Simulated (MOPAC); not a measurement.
# PM6 run of CsI (SMILES [I][Cs])

What is the vertical ionisation energy of CsI at PM6? 

The calculation is run with MOPAC 23.2.5.

1 further run of the same task is left out (set aside as unsound or not needed).

**Measured values to compare with.**

Huber and Herzberg, Constants of Diatomic Molecules quotes, for the gas: harmonic wavenumber 119.178 cm⁻¹.

The results are compared with them further down.

## Step 1: The molecule

CsI: 2 atoms, total charge 0, spin state singlet. As SMILES, `[I][Cs]`. The shape was relaxed beforehand at PM6.

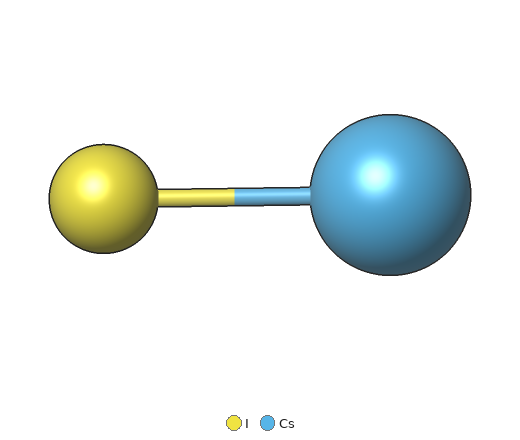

The structure, seen from a chosen angle (iodine yellow, caesium blue).

## Step 2: The harmonic vibrations at PM6

The input, mol.mop:

```
PM6 THERMO FORCE AUX(PRECISION=9) THREADS=1
CsI

I      0.003999 +1     0.010271 +1     0.155137 +1
Cs    -0.007741 +1     0.008950 +1     3.178099 +1
```

On the command line:

```sh
$ mopac mol.mop
```

mol.out:

```text
MOPAC v23.2.5
PM6 CALCULATION RESULTS
[...]
           Empirical Formula: I Cs  =     2 atoms
      MOLECULAR POINT GROUP   :   C*v
[...]
 DIPOLE           X         Y         Z       TOTAL
 POINT-CHG.    10.006     0.000     0.000    10.006
 HYBRID        -0.173    -0.000     0.000     0.173
 SUM            9.833    -0.000     0.000     9.833
          GRADIENT NORM =   0.00198
[...]
          ZERO POINT ENERGY       0.132 KCAL/MOL
[...]
 FREQUENCY            92.39         I 1 -- Cs2        +100.0% (100.0%)    100.0%
[...]
   TEMP. (K)   PARTITION FUNCTION   H.O.F.    ENTHALPY  HEAT CAPACITY ENTROPY
                                   KCAL/MOL   CAL/MOLE    CAL/K/MOL  CAL/K/MOL
 298.00  VIB.     0.2779D+01                   469.9016     1.9546     3.6079
         ROT.     0.7289D+04                   592.1869     1.9872    19.6616
         INT.     0.2026D+05                  1062.0884     3.9418    23.2695
         TRA.     0.4049D+28                  1480.4672     4.9680    42.5618
         TOT.                      -43.521    2542.5556     8.9098    65.8313
 200.00  VIB.     0.2060D+01                   279.8923     1.9156     2.8353
         ROT.     0.4892D+04                   397.4409     1.9872    18.8692
[...]
           FORCE CONSTANT IN CARTESIAN COORDINATES (Millidynes/A)
    ATOM   CHEMICAL       X               Y               Z
   NUMBER   SYMBOL  FORCE CONSTANT  FORCE CONSTANT  FORCE CONSTANT
      1       I        0.326451        0.000320        0.000320
      2      Cs        0.326451        0.000321        0.000321
[...]
 * JOB ENDED NORMALLY *
[...]
```

It took 0.06 s on 1 thread of Arm Neoverse N1, shared host.

## Step 3: The doublet cation: a single-point energy at PM6

The input, job.mop:

```
PM6 UHF CHARGE=1 DOUBLET DISP 1SCF AUX(PRECISION=9) THREADS=1
PM6 energy

I 0.003999 1 0.010271 1 0.155137 1
Cs -0.007741 1 0.008950 1 3.178099 1
```

On the command line:

```sh
$ mopac job.mop
```

job.out:

```text
MOPAC v23.2.5
PM6 CALCULATION RESULTS
[...]
           Empirical Formula: I Cs  =     2 atoms
      MOLECULAR POINT GROUP   :   C*v
[...]
     SCF FIELD WAS ACHIEVED
[...]
                              SUM =        133.71144 KCAL/MOL = FINAL HEAT OF FORMATION
          TOTAL ENERGY            =       -247.99650 EV
          ELECTRONIC ENERGY       =       -278.29153 EV
          CORE-CORE REPULSION     =         30.29504 EV
          COSMO AREA              =        211.07 SQUARE ANGSTROMS
          COSMO VOLUME            =        283.49 CUBIC ANGSTROMS
          IONIZATION POTENTIAL    =         14.604756 EV
          ALPHA SOMO LUMO (EV)    =        -15.521 -3.806
          BETA  SOMO LUMO (EV)    =        -14.605 -7.454
          NO. OF ALPHA ELECTRONS  =          4
          NO. OF BETA  ELECTRONS  =          3
          MOLECULAR WEIGHT        =        259.8099         POINT GROUP:  C*v
[...]
                             CARTESIAN COORDINATES
   1    I        0.003999000     0.010271000     0.155137000
   2   Cs       -0.007741000     0.008950000     3.178099000
           Empirical Formula: I Cs  =     2 atoms
      MOLECULAR POINT GROUP   :   C*v
[...]
              NET ATOMIC CHARGES AND DIPOLE CONTRIBUTIONS
  ATOM NO.   TYPE          CHARGE      No. of ELECS.   s-Pop       p-Pop       d-Pop
    1          I           0.193012        6.8070     1.94379     4.86226     0.00094
    2         Cs           0.806988        0.1930     0.00036     0.19265
 DIPOLE           X         Y         Z       TOTAL
 POINT-CHG.    -0.017    -0.002     4.290     4.290
 HYBRID         0.001     0.000    -0.186     0.186
 SUM           -0.016    -0.002     4.104     4.104
[...]
                    (S**2)  =    0.753571
[...]
 * JOB ENDED NORMALLY *
[...]
```

Wall time 0.04 s (1 thread of Arm Neoverse N1, shared host).

## Step 4: Results

Level: PM6.

```
                                          quantity           value
                     run 2, PM6: heat of formation  -43.5 kcal/mol
                   run 2, PM6: harmonic wavenumber         92 cm⁻¹
                     run 2, PM6: zero-point energy      0.6 kJ/mol
                      doublet cation: total energy     -9.11370 Eh
        doublet cation: HOMO energy (over α and β)       -14.61 eV
        doublet cation: LUMO energy (over α and β)        -7.45 eV
                 doublet cation: heat of formation  133.7 kcal/mol
                              doublet cation: ⟨S²⟩           0.754
vertical ionisation energy (to the doublet cation)        7.686 eV
```

In words: The vertical ionisation energy comes to 7.69 eV (742 kJ/mol). The one mode (run 2, PM6) is real, so the shape is a minimum at this level. The measured harmonic wavenumber is 119 cm⁻¹ (Huber and Herzberg, Constants of Diatomic Molecules); the computed value is 27 cm⁻¹ (22 %) too low.
